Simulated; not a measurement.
**Geometry relaxation of Ge₇H₂ (part 1 of 2)**

The run: geometry relaxation of Ge₇H₂ (slab, 18 atoms in the cell). Method and program: DFT LDA, scalar-relativistic, plane waves, PAW, no spin polarisation.

The structure derives from an entry of the Crystallography Open Database. The input holds or restrains some coordinates. Forces given for the steps count only the free coordinates.

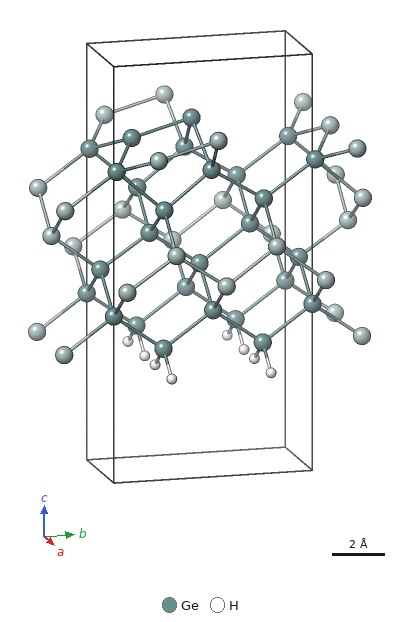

The structure as given in the input (ball-and-stick view of the cell of the calculation, with the vacuum cut short, seen slightly off an axis; neighbours outside the cell are drawn fainter). An atom can appear more than once, as a periodic image.

### Input file
```yaml
crystal:
  lattice:
    - [3.9752292141, 0.0, 0.0]
    - [0.0, 7.9504584281, 0.0]
    - [0.0, 0.0, 22.1891745247]
  atoms:
    - { symbol: Ge, position: [0.0, 0.25, 0.2211186323] }
    - { symbol: Ge, position: [0.0, 0.75, 0.2211186323] }
    - { symbol: Ge, position: [0.0, 0.5, 0.2844583372] }
    - { symbol: Ge, position: [0.0, 0.0, 0.2844583372] }
    - { symbol: Ge, position: [0.5, 0.5, 0.3477980422] }
    - { symbol: Ge, position: [0.5, 0.0, 0.3477980422] }
    - { symbol: Ge, position: [0.5, 0.7537337728, 0.4134762029] }
    - { symbol: Ge, position: [0.5, 0.2477228333, 0.4078782939] }
    - { symbol: Ge, position: [0.0, 0.7552993819, 0.47869558] }
    - { symbol: Ge, position: [0.0, 0.2542355613, 0.4685095184] }
    - { symbol: Ge, position: [0.0, 0.0141625506, 0.5428985036] }
    - { symbol: Ge, position: [0.0, 0.492466839, 0.5359067469] }
    - { symbol: Ge, position: [0.5, 0.1582994462, 0.579792582] }
    - { symbol: Ge, position: [0.5, 0.4592732631, 0.609401615] }
    - { symbol: H, position: [-0.3085651772, 0.25, 0.1796750369] }
    - { symbol: H, position: [0.3085651772, 0.25, 0.1796750369] }
    - { symbol: H, position: [0.3079205199, 0.75, 0.179421452] }
    - { symbol: H, position: [-0.3079205199, 0.75, 0.179421452] }
basis:
  ecutwfc: 420
kpoints:
  mp_grid: { grid: [6, 3, 1] }
hamiltonian:
  xc: lda
scf:
  occupations: { method: gaussian, width: 0.05 }
output:
  forces: true
  eigenvalues: true
  write_density: true
  write_potential: true
  elf: true
  volumetric_format: npy
relax:
  adjacent_minimum: "off"
  f_tol: 0.03
  max_steps: 30
  constraints:
    - { sites: [0, 1, 2, 3, 4, 5, 14, 15, 16, 17] }
    - { sites: [12, 13], fix: z }
efield:
  axis: 3
  dipole_correction: true
  ramp_width: 0.04
```

Hardware: 4 threads of Arm Neoverse V1, 24 GiB of memory available, shared host.

Launched with:
```bash
dft run input.yaml --threads 4 --pin off --max-ram 12288MiB --backend cpu --events-out ev --progress --plain --runs-dir out
```

### Log
```
Engine: dft, aarch64-unknown-linux-gnu
Pseudopotentials: kind: paw
Pseudopotential: Ge, paw, valence charge 14, recommended cutoff 420 eV (normal), Ge.paw
Pseudopotential: H, paw, valence charge 1, recommended cutoff 420 eV (normal), H.paw
Functional definition: SPW92
  exchange = slater_x
  correlation = pw_c
Crystal: 18 atoms, lattice volume = 701.287 Å³
Basis set: ecut = 420 eV, 13721 PW (Γ)
Bands: 120, of which v1, the nominal top of the filled ones, is band 100 counted from 1 (99 counted from 0)
Symmetry: 2 space group operations
Space group: Pm (ITA 6), of the structure as read, at distance tolerance 8.9e-5 Å
k-points: 8 of 18 (time reversal used)
Non-local potential: Ge, projectors of the file, l = 0: 2, l = 1: 2, l = 2: 3, l = 3: 1
Non-local potential: H, projectors of the file, l = 0: 2, l = 1: 1
PAW form: soft (Blöchl's): semilocal exchange-correlation on the pseudo side does not see the compensation charge
PAW frozen core: Ge, regenerated for the run's functional, and the local potential with it (the file was generated under x = pbe(κ = 0.804, μ = 0.2195149727645171), c = pbe(β = 0.06672455060314922))
PAW one-centre angular grid: Ge, 590 points (default); XC on 64 Gauss nodes
PAW one-centre angular grid: H, 110 points (default); XC on 64 Gauss nodes
Initial density: superposition of atomic densities (neutral atoms: chi_scale 0, normalization atom), corrected by the library's trained network
Initial wavefunctions: pseudopotential atomic-orbital guess
Functional: x = slater, c = lda
SCF iter   1: F=—  HF=-59078.827398 eV  |F-HF|=—  |Δ(HF+E_count)|=         —  Δρ=5.03e-3  dr2=4.28e-1  ethr=1.77e-3  p=-0.066 e·Å  D=-1.70e-2 V/Å  ΔV_dip=0.38 eV  dr2_dipole=6.30e-2  V_vac-E_F(+/−)=4.72/4.35 eV  ⟨swp⟩=6.0  Hψ=3482  notcnv=0  defer=29
efield: sawtooth ramp at fractional position 0.8744 (placed from the atoms, in the widest stretch of the axis that holds none; the zero of the levels goes with the place), width 0.0400; the density the first Hamiltonian is built on has a dipole p = -0.066 e·Å; the dipole correction subtracts the counter field D = -1.70e-2 V/Å, which shifts the + side's vacuum level by +0.38 eV against the − side's; the planar-averaged density in the ramp window peaks in size at 5.4e-5 e/Å³
preconditioner: auto → Resta (q_TF=auto, 2.214 Å⁻¹)  ε∞=1.8  [insulator: Δε(μ)=0.170 eV  Ē_g=21.960 eV  σ=0.050 eV  W_gap=0.98  n_scr=124 (ndim 8)  ℏωp=19.8 eV  f_vac=0.504  D(μ)=0.23/eV (n_scr^D=0)  ε∞_Penn≈1.8  vacuum switching on, ρ_ref=3.5e-2 e/Å³]
SCF iter   2: F=—  HF=-59078.930842 eV  |F-HF|=—  |Δ(HF+E_count)|=   1.03e-1  Δρ=4.17e-3  dr2=2.40e0  ethr=2.14e-4  p=0.135 e·Å  D=3.48e-2 V/Å  ΔV_dip=-0.77 eV  dr2_dipole=1.40e0  V_vac-E_F(+/−)=4.31/5.08 eV  ⟨swp⟩=3.0  Hψ=1357  notcnv=0  defer=103  recentre
preconditioner: auto → LDOS  [metal: Δε(μ)=0.030 eV  Ē_g=21.929 eV  σ=0.050 eV  W_gap=0.31  n_scr=124 (ndim 8)  ℏωp=19.8 eV  f_vac=0.503  D(μ)=5.57/eV (n_scr^D=22)  β→1.0]
SCF iter   3: F=—  HF=-59078.765670 eV  |F-HF|=—  |Δ(HF+E_count)|=   1.65e-1  Δρ=3.41e-3  dr2=1.67e-1  ethr=2.14e-4  p=-0.051 e·Å  D=-1.33e-2 V/Å  ΔV_dip=0.29 eV  dr2_dipole=1.34e-2  V_vac-E_F(+/−)=4.69/4.39 eV  ⟨swp⟩=3.2  Hψ=1310  notcnv=0  defer=95
SCF iter   4: F=—  HF=-59078.740468 eV  |F-HF|=—  |Δ(HF+E_count)|=   2.52e-2  Δρ=8.23e-4  dr2=4.98e-2  ethr=8.36e-5  p=-0.062 e·Å  D=-1.60e-2 V/Å  ΔV_dip=0.36 eV  dr2_dipole=1.14e-2  V_vac-E_F(+/−)=4.61/4.26 eV  ⟨swp⟩=2.2  Hψ=1268  notcnv=0  defer=91
SCF iter   5: F=—  HF=-59078.733634 eV  |F-HF|=—  |Δ(HF+E_count)|=   6.83e-3  Δρ=3.39e-4  dr2=3.78e-3  ethr=2.49e-5  p=-0.030 e·Å  D=-7.71e-3 V/Å  ΔV_dip=0.17 eV  dr2_dipole=1.53e-3  V_vac-E_F(+/−)=4.63/4.46 eV  ⟨swp⟩=1.9  Hψ=1050  notcnv=0  defer=95
SCF iter   6: F=—  HF=-59078.733192 eV  |F-HF|=—  |Δ(HF+E_count)|=   4.42e-4  Δρ=1.31e-4  dr2=3.15e-4  ethr=1.89e-6  p=-0.040 e·Å  D=-1.03e-2 V/Å  ΔV_dip=0.23 eV  dr2_dipole=3.78e-5  V_vac-E_F(+/−)=4.63/4.40 eV  ⟨swp⟩=2.0  Hψ=1134  notcnv=0  defer=99
SCF iter   7: F=—  HF=-59078.733202 eV  |F-HF|=—  |Δ(HF+E_count)|=   1.02e-5  Δρ=5.61e-5  dr2=3.84e-5  ethr=1.58e-7  p=-0.040 e·Å  D=-1.03e-2 V/Å  ΔV_dip=0.23 eV  dr2_dipole=5.44e-6  V_vac-E_F(+/−)=4.63/4.40 eV  ⟨swp⟩=2.0  Hψ=1094  notcnv=0  defer=99
SCF iter   8: F=-59078.733210 eV  HF=-59078.733213 eV  |F-HF|=3.20e-6  |Δ(HF+E_count)|=   1.07e-5  Δρ=2.10e-5  dr2=5.88e-6  ethr=1.12e-8  p=-0.040 e·Å  D=-1.04e-2 V/Å  ΔV_dip=0.23 eV  dr2_dipole=2.60e-8  V_vac-E_F(+/−)=4.63/4.40 eV  ⟨swp⟩=19.4  Hψ=9418  notcnv=0
SCF 1 converged in 8 iterations: F = -59078.733210 eV  dr2 = 5.88e-6
  greatest PAW one-centre occupation: 0.998 electrons in one spin orbital (limit 2), on the Ge atom at site 12 (counted from 0), in its partial waves of l = 2
relax step   1: F+E_penalty+E_count = -59078.73320972 eV  Δ(F+E_penalty+E_count) = +0.000e0 eV  max|allowed force component| = 8.659e-1 eV/Å  Δτ_max = 0.0000 Å  (8 SCF iters, dr2 threshold 2.25e-5 eV, accepted)
Initial density: handed on by an earlier stage of this run
Initial wavefunctions: those handed on with the density
iter 1 solved again at ethr=2.01e-5 eV; its pass at ethr=3.10e-3 eV (dr2=4.01e-2 eV) is discarded
SCF iter   1: F=—  HF=-59078.815638 eV  |F-HF|=—  |Δ(HF+E_count)|=         —  Δρ=2.81e-3  dr2=4.08e-2  ethr=2.01e-5  p=-0.040 e·Å  D=-1.04e-2 V/Å  ΔV_dip=0.23 eV  dr2_dipole=2.11e-3  V_vac-E_F(+/−)=4.77/4.54 eV  ⟨swp⟩=2.0  Hψ=2990  notcnv=0  defer=99
efield: sawtooth ramp at fractional position 0.8744 (handed on by an earlier solve), width 0.0400; the density the first Hamiltonian is built on has a dipole p = -0.040 e·Å; the dipole correction subtracts the counter field D = -1.04e-2 V/Å, which shifts the + side's vacuum level by +0.23 eV against the − side's; the planar-averaged density in the ramp window peaks in size at 1.3e-5 e/Å³
preconditioner: auto → Resta (q_TF=auto, 2.214 Å⁻¹)  ε∞=1.8  [insulator: Δε(μ)=0.279 eV  Ē_g=21.953 eV  σ=0.050 eV  W_gap=1.00  n_scr=124 (ndim 8)  ℏωp=19.8 eV  f_vac=0.501  D(μ)=0.00/eV (n_scr^D=0)  ε∞_Penn≈1.8  vacuum switching on, ρ_ref=3.5e-2 e/Å³]
SCF iter   2: F=—  HF=-59078.814567 eV  |F-HF|=—  |Δ(HF+E_count)|=   1.07e-3  Δρ=1.34e-3  dr2=5.95e-2  ethr=2.01e-5  p=-0.081 e·Å  D=-2.08e-2 V/Å  ΔV_dip=0.46 eV  dr2_dipole=3.03e-2  V_vac-E_F(+/−)=4.88/4.42 eV  ⟨swp⟩=2.0  Hψ=1109  notcnv=0  defer=99
SCF iter   3: F=—  HF=-59078.818787 eV  |F-HF|=—  |Δ(HF+E_count)|=   4.22e-3  Δρ=1.41e-3  dr2=1.03e-1  ethr=2.01e-5  p=0.001 e·Å  D=2.22e-4 V/Å  ΔV_dip=-0.00 eV  dr2_dipole=6.24e-2  V_vac-E_F(+/−)=4.70/4.71 eV  ⟨swp⟩=2.0  Hψ=1116  notcnv=0  defer=101
SCF iter   4: F=—  HF=-59078.807765 eV  |F-HF|=—  |Δ(HF+E_count)|=   1.10e-2  Δρ=4.58e-4  dr2=3.10e-3  ethr=2.01e-5  p=-0.051 e·Å  D=-1.32e-2 V/Å  ΔV_dip=0.29 eV  dr2_dipole=9.37e-4  V_vac-E_F(+/−)=4.79/4.49 eV  ⟨swp⟩=1.4  Hψ=1116  notcnv=0  defer=99
SCF iter   5: F=—  HF=-59078.807406 eV  |F-HF|=—  |Δ(HF+E_count)|=   3.59e-4  Δρ=1.77e-4  dr2=2.49e-4  ethr=1.55e-6  p=-0.044 e·Å  D=-1.13e-2 V/Å  ΔV_dip=0.25 eV  dr2_dipole=4.07e-6  V_vac-E_F(+/−)=4.79/4.54 eV  ⟨swp⟩=2.0  Hψ=972  notcnv=0  defer=99
SCF iter   6: F=-59078.807360 eV  HF=-59078.807368 eV  |F-HF|=7.82e-6  |Δ(HF+E_count)|=   3.78e-5  Δρ=5.25e-5  dr2=1.92e-5  ethr=2.34e-8  p=-0.045 e·Å  D=-1.15e-2 V/Å  ΔV_dip=0.26 eV  dr2_dipole=7.73e-8  V_vac-E_F(+/−)=4.79/4.53 eV  ⟨swp⟩=17.9  Hψ=8512  notcnv=0
SCF 2 converged in 6 iterations: F = -59078.807360 eV  dr2 = 1.92e-5
relax step   2: F+E_penalty+E_count = -59078.80736047 eV  Δ(F+E_penalty+E_count) = -7.415e-2 eV  max|allowed force component| = 9.744e-2 eV/Å  Δτ_max = 0.1577 Å  (6 SCF iters, dr2 threshold 4.69e-5 eV, accepted)
SCF iter   1: F=—  HF=-59078.809941 eV  |F-HF|=—  |Δ(HF+E_count)|=         —  Δρ=3.83e-4  dr2=6.19e-4  ethr=4.72e-6  p=-0.045 e·Å  D=-1.15e-2 V/Å  ΔV_dip=0.26 eV  dr2_dipole=6.46e-7  V_vac-E_F(+/−)=4.79/4.53 eV  ⟨swp⟩=2.1  Hψ=1467  notcnv=0  defer=102
efield: sawtooth ramp at fractional position 0.8744 (handed on by an earlier solve), width 0.0400; the density the first Hamiltonian is built on has a dipole p = -0.045 e·Å; the dipole correction subtracts the counter field D = -1.15e-2 V/Å, which shifts the + side's vacuum level by +0.26 eV against the − side's; the planar-averaged density in the ramp window peaks in size at 1.3e-5 e/Å³
preconditioner: auto → Resta (q_TF=auto, 2.214 Å⁻¹)  ε∞=1.8  [insulator: Δε(μ)=0.256 eV  Ē_g=21.952 eV  σ=0.050 eV  W_gap=1.00  n_scr=124 (ndim 8)  ℏωp=19.8 eV  f_vac=0.502  D(μ)=0.01/eV (n_scr^D=0)  ε∞_Penn≈1.8  vacuum switching on, ρ_ref=3.5e-2 e/Å³]
SCF iter   2: F=—  HF=-59078.809825 eV  |F-HF|=—  |Δ(HF+E_count)|=   1.16e-4  Δρ=1.92e-4  dr2=1.37e-4  ethr=3.10e-7  p=-0.044 e·Å  D=-1.14e-2 V/Å  ΔV_dip=0.25 eV  dr2_dipole=6.06e-6  V_vac-E_F(+/−)=4.79/4.54 eV  ⟨swp⟩=2.0  Hψ=1273  notcnv=0  defer=99
SCF iter   3: F=—  HF=-59078.809863 eV  |F-HF|=—  |Δ(HF+E_count)|=   3.74e-5  Δρ=7.45e-5  dr2=4.77e-4  ethr=6.84e-8  p=-0.048 e·Å  D=-1.24e-2 V/Å  ΔV_dip=0.28 eV  dr2_dipole=2.78e-4  V_vac-E_F(+/−)=4.79/4.52 eV  ⟨swp⟩=2.0  Hψ=1089  notcnv=0  defer=99  recentre
SCF iter   4: F=—  HF=-59078.809820 eV  |F-HF|=—  |Δ(HF+E_count)|=   4.27e-5  Δρ=3.48e-5  dr2=1.60e-4  ethr=6.84e-8  p=-0.043 e·Å  D=-1.11e-2 V/Å  ΔV_dip=0.25 eV  dr2_dipole=1.07e-4  V_vac-E_F(+/−)=4.79/4.54 eV  ⟨swp⟩=2.0  Hψ=1007  notcnv=0  defer=99
SCF iter   5: F=—  HF=-59078.809794 eV  |F-HF|=—  |Δ(HF+E_count)|=   2.63e-5  Δρ=1.65e-5  dr2=4.56e-6  ethr=6.84e-8  p=-0.045 e·Å  D=-1.16e-2 V/Å  ΔV_dip=0.26 eV  dr2_dipole=4.36e-7  V_vac-E_F(+/−)=4.79/4.53 eV  ⟨swp⟩=2.0  Hψ=944  notcnv=0  defer=99
SCF iter   6: F=—  HF=-59078.809922 eV  |F-HF|=—  |Δ(HF+E_count)|=   1.28e-4  Δρ=7.18e-6  dr2=4.75e-7  ethr=2.28e-9  p=-0.045 e·Å  D=-1.16e-2 V/Å  ΔV_dip=0.26 eV  dr2_dipole=1.74e-11  V_vac-E_F(+/−)=4.79/4.53 eV  ⟨swp⟩=2.0  Hψ=1020  notcnv=0  defer=99
SCF iter   7: F=-59078.809922 eV  HF=-59078.809922 eV  |F-HF|=9.74e-9  |Δ(HF+E_count)|=   6.87e-8  Δρ=2.61e-6  dr2=3.70e-8  ethr=5.00e-11  p=-0.045 e·Å  D=-1.16e-2 V/Å  ΔV_dip=0.26 eV  dr2_dipole=1.23e-10  V_vac-E_F(+/−)=4.79/4.53 eV  ⟨swp⟩=14.2  Hψ=7183  notcnv=0
SCF 3 converged in 7 iterations: F = -59078.809922 eV  dr2 = 3.70e-8
relax step   3: F+E_penalty+E_count = -59078.80992209 eV  Δ(F+E_penalty+E_count) = -2.562e-3 eV  max|allowed force component| = 1.399e-2 eV/Å  Δτ_max = 0.0169 Å  (7 SCF iters, accepted)
```

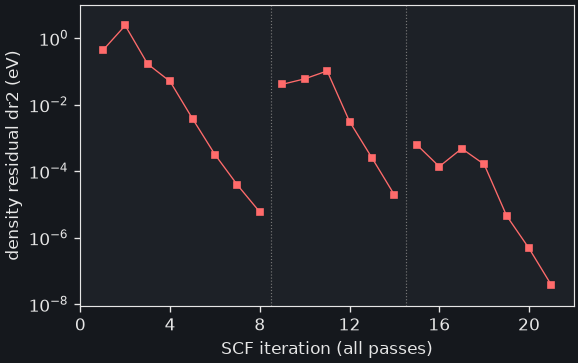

Convergence of the self-consistent field: density residual dr2 against the SCF iteration. The dotted lines part the SCF passes of the relaxation: geometry steps, rejected trials and re-solves on a re-selected basis. The passes take 8, 6 and 7 iterations.

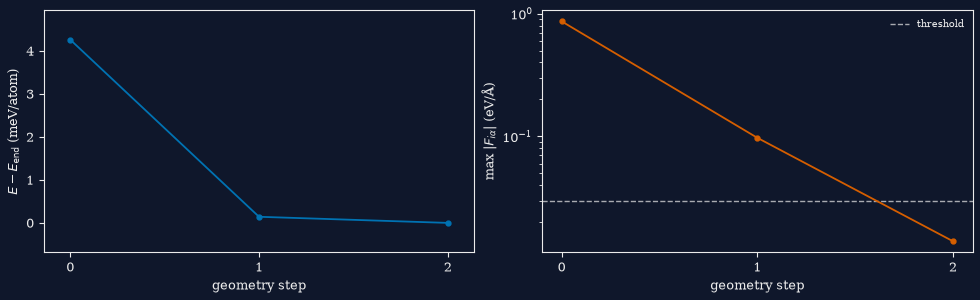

Progress of the restrained relaxation, step by step (the first geometry is step 0 here and step 1 in the log).

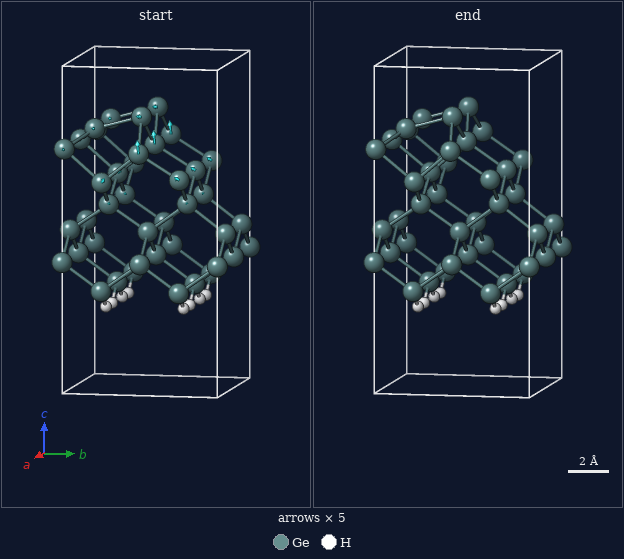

Before (left) and after (right) the restrained relaxation, at one scale (ball-and-stick view of the 2 × 1 repeat of the cell, with the vacuum cut short, seen slightly off an axis). The teal arrows give the displacements, magnified 5 times. After 2 geometry steps the energy has fallen by 4.3 meV per atom. The largest force component goes from 0.87 to 0.014 eV/Å. The atom that moves furthest is Ge12 (0.15 Å). H stays in place. The lattice vectors keep their values. Distances before and after: Ge12–Ge14 2.585 → 2.499 Å, Ge9–Ge12 2.445 → 2.471 Å, Ge13–Ge14 2.481 → 2.456 Å, Ge10–Ge12 2.413 → 2.436 Å. Among the angles that change: Ge9–Ge12–Ge10 110.4° → 105.1°, Ge14–Ge12–Ge14 100.5° → 105.4°, Ge9–Ge11–Ge10 104.5° → 107.8°. (Atoms are counted from 1 in the order of the input.)

```
WARN: The output density's exchange-correlation potential varies sharply where the density is thin. Do not read a vacuum level from v_tot or v_xc, or from such a field of the output density. On a cell that repeats whose density bears no net charge and no dipole along the vacuum's axis use v_es (v_loc + v_h of the components); under efield.dipole_correction with no amplitude use v_es + v_field, which holds any external_charges[].barrier, or the levels of the report's work_function block, which leave it out; under a non-zero efield.amplitude the vacuum is tilted and has no level; on a cell that repeats and bears such a dipole with no correction it is tilted too, and efield.dipole_correction with no amplitude gives each side of its ramp a level where efield: is served; in a cell that repeats whose density bears a net charge (total_charge, or a fill off its count) it is curved and has none; of a slab under crystal.periodic whose density bears no net charge use v_es, which has a level on each side, short of where the two are joined; of another it falls or rises all the way out and has none; of a slab beside external_charges read slab_vacuum_level instead, which it has where they leave it neutral. The grid or the basis barely resolves most such structure, and the values can differ between equally converged runs; as a rule a tighter scf.convergence.dr2_threshold does not remove it. Where the density itself ripples (under the LDA too) a higher basis.ecutwfc lessens it. The files hold the spikes' plane waves up to the density's cutoff. Files: v_tot_of_output_density and the like, and their columns of v_z.tsv (output.write_potential); v_xc_of_output_density and the like, and their columns of v_comp_z.tsv (output.write_potential_components). Measured: with its Gaussian average of σ = 0.25 Å subtracted twice, the exchange-correlation potential is over 0.1 eV at 519 of the grid points where the equally averaged density (valence and model cores) is under 1e-3 e/Å³, and 0.262 eV at the most among them, at an averaged density of 2.6e-5 e/Å³. The input density's (outcome.potential() and, of a run that writes arrays, v_tot and v_xc) is over 0.1 eV, so measured, at 521 points of its own thin density, 0.263 eV at the most. See output.write_potential in the manual, Limitations
SCF converged after 7 iterations
Free energy (F): -59078.809922 eV
Harris-Foulkes:  -59078.809922 eV  (|F-HF|=9.74e-9)
Internal energy: -59078.809916 eV  (E = F + TS)
E sigma→0 (E₀):  -59078.809919 eV
Entropy (-TS):   -0.000006 eV (-0.000 meV/atom)
Fermi energy:    1.174809 eV
Dipole field:    D = -0.011594 V/Å  (p = -0.044935 e·Å, saw-weighted, corrected)
Work function:   Φ+ = 4.7907 eV   Φ− = 4.5335 eV
Levels:          The Fermi level and band energies are counted from a zero that moves with the ramp; work functions are not
--- Per-component energies (eV) ---
  E_band       = -3509.894018
  E_kinetic    = 1618.890552
  E_local      = -163675.402870  (includes V_loc(G=0)·N_el)
  E_nonlocal   = 5906.057040
  E_hartree    = 79014.881845
  E_xc         = -1086.469573
  E_vxc        = -955.495858  (∫ρ·V_xc dr)
  E_paw        = -27176.840117  (= ΣΔE_a)
  E_vpaw       = -4434.311033  (= ΣTr[D̂ρ^β])
  E_aug_tail   = -0.000848  (compensation charges beyond the density's cutoff)
  E_efield     = 0.000260  (sawtooth field / dipole correction)
  E_vefield    = 0.619254  (∫n·V_field dr)
  E_ewald      = 46293.357228
  E_core_change = 26.716567  (= ΣΔE_core)
  E_smearing   = -0.000006  (= −TS)
  E_closure    = 0.000000  (closes the sum)
  Σ components = -59078.809922   (vs F -59078.809922, Δ=0.00e0)
```

Time and hardware: the LDA relaxation behind this (18 atoms in its input) took 87 s of wall time on 4 threads of Arm Neoverse V1. The machine was shared, so the time is rough. The program was a development build.
